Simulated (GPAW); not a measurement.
# CsPbI2Br: optical spectrum from first principles, part 2 of 2

Aim: the dielectric function of CsPbI2Br, and the optical constants that follow from it.

GPAW 26.7.0; DFT, PBE, plane-wave PAW (GPAW data sets), scalar-relativistic, RPA, optical limit.

So far. Step 2 (Ground state): There is a gap, 1.41 eV on this mesh (points off the mesh can give less), so no carriers' term is needed.

## (4) Dielectric function, RPA

Local fields let the induced charge screen the field inside the cell, which as a rule lowers ε, most along directions where the density is uneven.

This step: DFT, PBE, plane-wave PAW (GPAW data sets), scalar-relativistic, RPA, optical limit (GPAW 26.7.0).

df.py

```python
from gpaw.response.df import DielectricFunction

df = DielectricFunction('full.gpw', frequencies={'type': 'nonlinear', 'domega0': 0.03, 'omega2': 8},
                        ecut=30,
                        eta=0.1,
                        nbands=98,
                        txt='df.txt')
for direction in ['x', 'z']:
    df.get_dielectric_function(xc='RPA', direction=direction, filename=f'df_{direction}.csv')
```

The run is started by

```sh
> OMP_NUM_THREADS=1 python df.py
```

The program printed:

```text
Using integrator: PointIntegrator
NonLinearFrequencyDescriptor(from 0.000 to 46.201 eV, 455 points)
Nonperiodic BCs:  [False False False]
Using integrator: PointIntegrator
NonLinearFrequencyDescriptor(from 0.000 to 46.201 eV, 455 points)
Nonperiodic BCs:  [False False False]

Calculating chi0 body with:
    Ground state adapter containing:
    Number of spins: 1
    Number of kpoints: 96
    Number of irreducible kpoints: 24
    Number of completely occupied states: 22
    Number of partially occupied states: 22

    Linear response parametrization:
    q_c: [0.0, 0.0, 0.0]
    Number of frequency points: 455
    Planewave cutoff: 30.0
    Number of bands: 98
    Number of planewaves: 85
    Broadening (eta): 0.1

Integrating chi0 body.

Symmetries of q_c:
    Direct symmetries (Uq -> q): 16
    Indirect symmetries (TUq -> q): 0
In total 16 allowed symmetries.

24 groups of equivalent kpoints. 75.0% reduction.

Integral kind: spectral function

Calculating chi0 optical extensions with:
    Ground state adapter containing:
    Number of spins: 1
    Number of kpoints: 96
    Number of irreducible kpoints: 24
    Number of completely occupied states: 22
    Number of partially occupied states: 22

    Linear response parametrization:
    Number of frequency points: 455
    Planewave cutoff: 30.0
    Number of bands: 98
    Number of planewaves: 85
    Broadening (eta): 0.1
Integrating chi0 head and wings.

Symmetries of q_c:
    Direct symmetries (Uq -> q): 16
    Indirect symmetries (TUq -> q): 0
In total 16 allowed symmetries.

24 groups of equivalent kpoints. 75.0% reduction.

Integral kind: spectral function wings
```

It took 69 s on 1 thread of AMD EPYC 7R43, shared host; peak memory 0.47 GiB.

This step gave:

* electronic dielectric constant ε∞, mean over x, y and z (by symmetry where fewer were run): 6.334

Some rows of df_x.csv (energy; Re and Im without local fields; Re and Im with them):

```text
0.000000, 7.812563, 0.000000, 7.144225, 0.000000
0.460735, 8.029934, 0.101013, 7.350737, 0.096012
0.943989, 8.945170, 0.337619, 8.221686, 0.321621
1.451455, 9.209445, 3.283419, 8.474560, 3.192930
1.984998, 11.289134, 5.732079, 10.412119, 5.442717
2.546682, 4.202376, 9.590630, 3.433590, 9.343836
3.138794, -3.144293, 8.149641, -3.517877, 7.873127
3.763875, -0.862151, 2.034857, -1.366459, 1.926139
4.424758, 2.295579, 1.622979, 1.467026, 1.438041
5.124608, 1.699007, 2.457828, 0.816185, 2.010459
5.866977, 3.039906, 2.974109, 2.050926, 1.897782
6.655862, 0.354711, 3.792304, 0.426494, 2.749668
7.495775, 0.926348, 2.271747, 0.748403, 1.621632
8.391833, 1.115822, 2.606486, 1.077038, 1.646225
9.349861, 0.165962, 1.955768, 0.209464, 1.661473
10.376517, 0.181526, 1.422452, 0.325529, 1.144540
11.479449, 0.477444, 1.273120, 0.719385, 0.770873
12.667487, 0.953363, 1.583366, 0.805012, 1.002183
13.950874, -0.520440, 2.557904, 0.793961, 1.022666
```

The Im ε has structure finer than the step of the table below, so its rows give means over 1 eV, whole bins alone (the curve runs from 0 to 15.0 eV). Peaks (eV: height): E ∥ x 2.4: 12.7, 2.8: 13.6, 6.5: 3.35; E ∥ z 1.6: 1.84, 2.3: 4.87, 3.1: 6.44, 3.3: 6.45, 4.6: 3.13, 6.7: 3.39, 9.0: 2.29.

Sum at mesh points, not converged in k; values under the direct gap are tails of Lorentzian lines. Im ε against photon energy; means over each step:

```
photon energy (eV)  E ∥ x  E ∥ z
                 1  0.911  0.196
                 2   6.38   1.88
                 3   8.81   4.26
                 4   1.70   3.21
                 5   2.01   2.57
                 6   2.17   2.01
                 7   2.16   2.45
                 8   1.55   1.47
                 9   1.89   1.84
                10   1.30   1.63
                11  0.908   1.16
                12  0.942   1.10
                13  0.998   1.22
                14   1.01   1.02
```

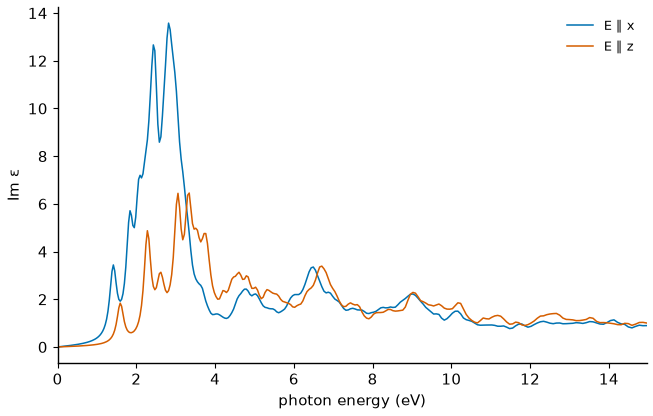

Im ε against photon energy.

The reflectivity at normal incidence has structure finer than the step of the table below, so its rows give means over 1 eV, whole bins alone (the curve runs from 0 to 15.0 eV). Peaks (eV: height): E ∥ x 2.5: 40.8, 3.4: 54.2, 4.8: 14.1, 6.5: 20.3, 9.2: 16.6; E ∥ z 1.5: 18.7, 2.2: 25.4, 3.1: 28.2, 3.3: 28.8, 3.8: 26.9, 4.6: 16.7, 6.8: 20.0.

Sum at mesh points, not converged in k. Table of reflectivity at normal incidence by photon energy; means over each step:

```
photon energy (eV)  E ∥ x (%)  E ∥ z (%)
                 1       24.2       15.4
                 2       32.3       19.0
                 3       46.1       23.0
                 4       23.7       17.9
                 5       11.5       14.0
                 6       11.4       10.6
                 7       15.6       15.7
                 8       9.07       8.37
                 9       13.5       10.6
                10       11.4       12.0
                11       6.92       7.88
                12       4.97       5.88
                13       5.63       8.20
                14       6.72       7.56
```

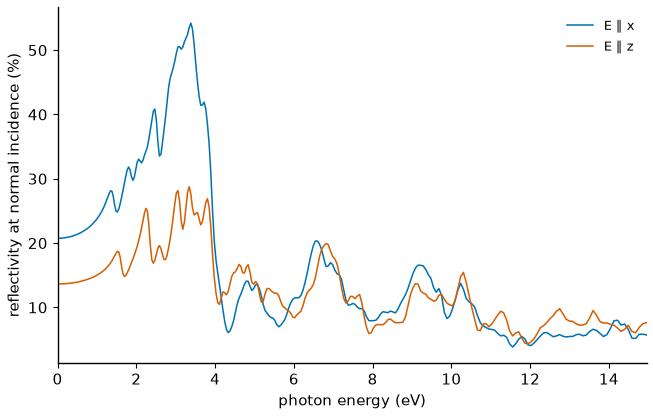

Reflectivity at normal incidence, plotted against photon energy.

The loss function −Im 1/ε at q → 0 has structure finer than the step of the table below, so its rows give means over 1 eV, whole bins alone (the curve runs from 0 to 15.0 eV). Peaks (eV: height): E ∥ x 4.0: 0.726, 5.2: 0.454, 7.3: 0.572, 9.8: 0.772, 10.7: 0.895, 14.5: 0.846; E ∥ z 4.0: 0.386, 5.7: 0.349, 7.8: 0.591, 10.5: 0.787, 11.4: 0.752, 13.7: 0.772.

Sum at mesh points, not converged in k; values under the direct gap are tails of Lorentzian lines. Table of loss function −Im 1/ε at q → 0 by energy loss; means over each step:

```
energy loss (eV)   E ∥ x    E ∥ z
               1  0.0105  0.00623
               2  0.0426   0.0483
               3   0.102   0.0997
               4   0.480    0.250
               5   0.371    0.288
               6   0.270    0.283
               7   0.451    0.377
               8   0.468    0.450
               9   0.463    0.384
              10   0.698    0.545
              11   0.789    0.651
              12   0.594    0.546
              13   0.617    0.635
              14   0.695    0.742
```

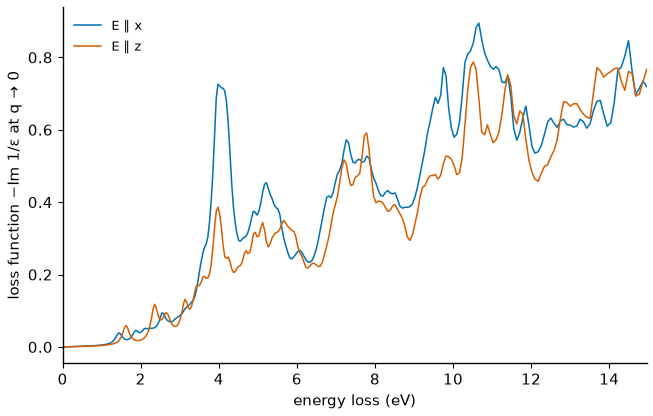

Loss function −Im 1/ε at q → 0, plotted against energy loss.

The Im ε, E ∥ x has structure finer than the step of the table below, so its rows give means over 1 eV, whole bins alone (the curve runs from 0 to 15.0 eV). Peaks (eV: height): without local fields 2.4: 13.1, 2.8: 14.3, 6.4: 4.88; with local fields 2.4: 12.7, 2.8: 13.6, 6.5: 3.35.

Sum at mesh points, not converged in k; values under the direct gap are tails of Lorentzian lines. The Im ε, E ∥ x by photon energy; means over each step:

```
photon energy (eV)  without local fields  with local fields
                 1                 0.951              0.911
                 2                  6.65               6.38
                 3                  9.18               8.81
                 4                  1.83               1.70
                 5                  2.43               2.01
                 6                  3.31               2.17
                 7                  2.96               2.16
                 8                  2.37               1.55
                 9                  2.56               1.89
                10                  1.85               1.30
                11                  1.39              0.908
                12                  1.33              0.942
                13                  1.82              0.998
                14                  2.02               1.01
```

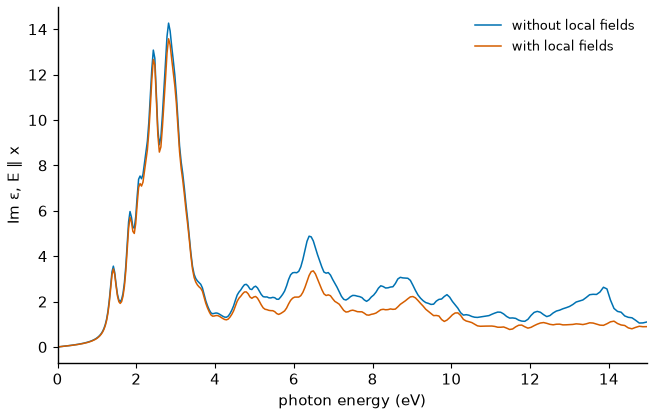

Im ε, E ∥ x against photon energy.

Optical constants at common wavelengths, from n + ik = √ε:

```
wavelength (nm)   n x    k x  R (%) x   1/α x   n z    k z  R (%) z   1/α z
           1064  3.03  0.121     25.5  700 nm  2.31  0.037     15.7  2.3 µm
            633  3.26  0.785     30.5   64 nm  2.49  0.140     18.3  359 nm
            532  3.41  1.442     36.6   29 nm  2.33  0.913     21.8   46 nm
            450  3.02  2.027     40.4   18 nm  2.32  0.506     17.7   71 nm
            405  1.84  2.606     50.5   12 nm  2.54  1.259     28.0   26 nm
            248  1.32  0.835     13.2   24 nm  1.46  0.849     13.8   23 nm
            193  1.62  1.012     17.9   15 nm  1.64  0.747     12.9   21 nm
```

Below the direct gap, k and the depth come from the tails of the Lorentzian lines, not from transitions.

## (5) Results

```json
{
 "electronic dielectric constant ε∞, mean over x, y and z (by symmetry where fewer were run) (RPA)": "6.33"
}
```

In words: At this level (PBE, RPA) CsPbI2Br has a mean ε∞ = 6.33 and n = 2.80 at 1550 nm (E ∥ x). On the mesh the gap is 1.41 eV and the least direct gap 1.41 eV. Local fields change the static value along x from 7.81 to 7.14 (-9 %). The static values by axis are 7.14 (x), 4.71 (z). Excitons and phonon-assisted transitions are missing; PBE gaps are as a rule too small, which pulls the onset down and ε∞ up, while the missing spin-orbit coupling works the other way with such heavy atoms. Spin-orbit coupling is left out although heavy atoms are present. The sum runs over mesh points 0.25 Å⁻¹ apart with no interpolation, so peaks are partly noise of the mesh and static values carry its error. Besides steps told in other documents, this task had 1 step that ran out of time; those not told in a step above aren't shown.

[Machine, clock and banner lines and Python warnings are left out of the logs.]

[Logs are printed without paths, hosts, clocks, repeated set-up lines and the standing remarks that a program may print on its own settings, such as how far it seeks lower states.]

[Hosts, paths, dates, database ids (printed as entryN), source tags and the programs' standing remarks are cut or masked in the printed files.]
